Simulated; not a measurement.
# AlFe3C: exchange against strain, a fit and a prediction

How does one exchange coupling of AlFe3C follow strain? One row of the series is withheld as a test of the fit.

Calculated with an electronic-structure code; PBEsol; plane-wave spin-polarised DFT, collinear, PAW, exchange couplings from one run's states; PAW set soft_1.

In doubt: couplings from runs with rigid moments are approximate, which bears on exchange couplings and what follows from them.

## (1) The structure

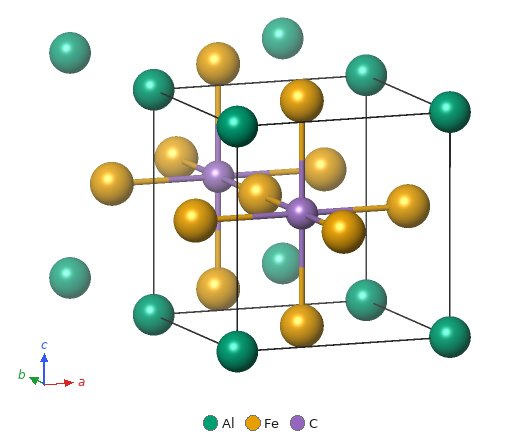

The cell as given, slightly off an axis (aluminium teal, iron orange, carbon purple). 1×2×1 cells are drawn. Some periodic images of atoms are drawn too.

## (2) The reference run

Contents of input.yaml:

```yaml
crystal:
  lattice:
    - [3.78977536, 0.0, 0.0]
    - [0.0, 3.78977536, 0.0]
    - [0.0, 0.0, 3.78977536]
  atoms:
    - { symbol: Al, position: [0.0, 0.0, 0.0] }
    - { symbol: Fe, position: [0.0, 0.5, 0.5], spin: 1.0 }
    - { symbol: Fe, position: [0.5, 0.5, 0.0], spin: 1.0 }
    - { symbol: Fe, position: [0.5, 0.0, 0.5], spin: 1.0 }
    - { symbol: C, position: [0.5, 0.5, 0.5] }
magnetization:
  spin_polarized: true
kpoints:
  mp_grid: { grid: [10, 10, 10] }
  band_path:
    path:
      - [0.0, 0.0, 0.0]
      - [0.0, 0.5, 0.0]
      - [0.5, 0.5, 0.0]
      - [0.0, 0.0, 0.0]
      - [0.5, 0.5, 0.5]
      - [0.0, 0.5, 0.0]
      - [0.5, 0.5, 0.5]
    npoints: 11
hamiltonian:
  xc: pbesol
  pseudopotentials: { kind: paw, paw: { folder: soft_1 }, xc_functional: pbe }
scf:
  occupations: { method: fermi_dirac, width: 0.1 }
  lower_state_search: "off"
output:
  write_bands: true
  eigenstates:
    nscf_kmesh: { grid: [10, 10, 10] }
    top_band: c56
    exchange_couplings: { magnetic: [{ species: Fe }], moments: rigid }
checkpoint:
  read: ground.run
```

The run is started by

```sh
$ dft run input.yaml --threads 4 --pin off --max-ram 8192MiB --backend cpu --events-out ev --progress --plain --runs-dir out
```

Numbers of over 12 decimals in the logs are rounded to 6 here.

The program printed:

```text
[...]
k-point 0 ↑: bands = [... 24 lower, 13.8474, 14.2402, 14.2402, 15.1629, 15.1629, 15.1629, 15.1818, 18.6578, ... 3 higher]
  k-point 1 ↑: bands = [... 24 lower, 13.8688, 14.2425, 14.2619, 15.1356, 15.1630, 15.2281, 15.2281, 18.3883, ... 3 higher]
  k-point 2 ↑: bands = [... 24 lower, 13.9086, 14.1200, 14.2469, 15.0000, 15.1633, 15.4225, 15.4225, 18.3132, ... 3 higher]
  k-point 55 ↓: bands = [... 24 lower, 14.2231, 14.2231, 15.5712, 15.5712, 16.2303, 16.2303, 16.2303, 18.2547, ... 3 higher]
[key lines of the parts left out:]
SCF converged after 2 iterations
Magnetization: 3.0310 μB (29.0155 up, 25.9845 down)
Free energy (F): -14118.918041 eV
Fermi energy:    15.263433 eV
```

Run time: 21 s. Hardware: 4 threads of Arm Neoverse V1, shared host; peak memory 0.54 GiB; 82 s of CPU time.

The state is ferromagnetic, the couplings are taken by the formula for rigid moments, and E = −Σ J_ij e_i·e_j over ordered pairs of unit vectors. The series follows the Fe–Fe pairs at 2.68 Å that are the strongest in this run. The other runs scale the cell and the atoms with it by 1 + ε, without relaxing, and converge the same order anew.

## (3) The series

| strain ε (%) | J (meV) | mean-field temperature (K) | largest moment (μB) | cheapest rotation on the mesh | gap |
| --- | --- | --- | --- | --- | --- |
| -4 | 0.9341 | 79.9 | 0.39 | not negative | none |
| -2 | 2.541 | 162 | 0.71 | not negative | none |
| -1 | ? | ? | ? | ? | ? |
| 0 | 4.864 | 253 | 1.01 | not negative | none |
| +1 | 5.196 | 237 | 1.09 | not negative | none |
| +2 | 5.77 | 229 | 1.20 | negative | none |
| +4 | 10.07 | 407 | 1.64 | negative | none |

The cheapest rotation is the lowest energy of a small turn of the moments; a negative one marks a state that is not the lowest by its couplings. Wanted: J at strain ε = -1 %.

## (4) The fit

J is a net of several terms, and no law is assured; as a first guess try a power of the distance, |J| ∝ d^(−n), a straight line of ln|J| against ln(1 + ε): ln|J| = a + b ln(1 + ε), with n = −b.

| x = ln(1 + ε) | y = ln\|J\| | x − x̄ | y − ȳ | fit |
| --- | --- | --- | --- | --- |
| -0.04082 | -0.06817 | -0.0421 | -1.43 | 0.1772 |
| -0.02020 | 0.9326 | -0.0215 | -0.427 | 0.7555 |
| 0 | 1.582 | -0.00132 | 0.222 | 1.322 |
| 0.009950 | 1.648 | 0.00863 | 0.288 | 1.601 |
| 0.01980 | 1.753 | 0.0185 | 0.393 | 1.878 |
| 0.03922 | 2.310 | 0.0379 | 0.950 | 2.422 |

With x̄ = 0.001325 and ȳ = 1.359, least squares gives b = Σ(x − x̄)(y − ȳ)/Σ(x − x̄)² = 28.05 and a = ȳ − b x̄ = 1.322. At x = -0.01005 the line gives y = 1.040, so J = 2.83 meV.

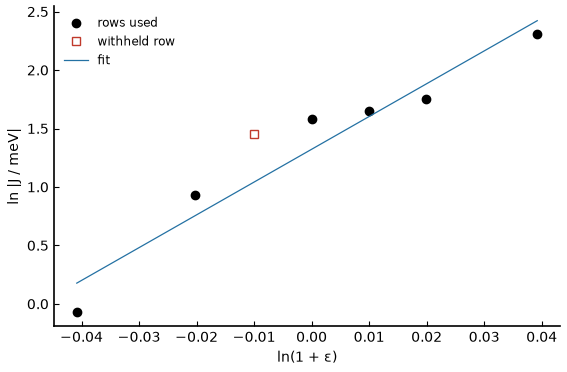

The straight-line fit, with the withheld run beside it.

## (5) Results

| Item | Value |
| --- | --- |
| J predicted by the fit | 2.83 meV |
| J of the withheld run | 4.26 meV |
| mean-field temperature of the withheld run | 242 K |
| largest moment of the withheld run | 0.915 μB |
| its cheapest rotation and gap | not negative, none |

The fit predicts 2.83 meV, and the withheld run gave 4.26 meV: a miss of 34 %. The line holds the rows used within 28 % of J, so this law does not describe the series. No exponent is read from so poor a fit. In 2 of the 7 runs the program gave no Tyablikov temperature (state not lowest). Where the cheapest rotation is negative the state is not the lowest by its own couplings, or nearly so, and the mean-field temperature can be that of another order; the fit is made on J alone. At constrained moments the reference run gives 4.72 meV for these pairs.

To bear in mind: Computed site moments are counted inside spheres whose size follows the cell. Couplings at rigid moments can miss size and sign. Atoms were strained with the cell and not relaxed. Temperatures are mean-field values for classical spins, which lie above the model's own transition. Against total energies, these couplings put the other orders at 27 meV («antiferro q=(0,1/2,1/2) +−+−+−», self-consistent 17), 21 meV («antiferro q=(0,0,1/2) +−+−+−», self-consistent 19) and 41 meV («antiferro q=(0,0,1/2) +−+−−+», self-consistent 19) a magnetic atom above «ferro +++» (free energies at a smearing of 0.1 eV; pairs out to 8.0 Å, the last 1 Å of which moves the sums by up to 2.5 meV; q in fractions of the reciprocal vectors of the smallest cell). The cell is a computed entry of a database, at its computed volume; whether it is the phase that this substance takes at low temperature was not checked, so the results belong to this structure alone. The program's own search for lower states was off in the run that this rests on.

[Logs and program files are shortened in this print: banners, set-up blocks, solver, clock and traceback lines can be left out without a mark of their own.]

[Logs are printed without paths, hosts, clocks, repeated set-up lines and the standing remarks that a program may print on its own settings, such as how far it seeks lower states.]

[Hosts, paths, dates, database ids (printed as entryN), source tags and the programs' standing remarks are cut or masked in the printed files.]

[Where a cell is said to come from a database of computed structures, the database is the Materials Project.]
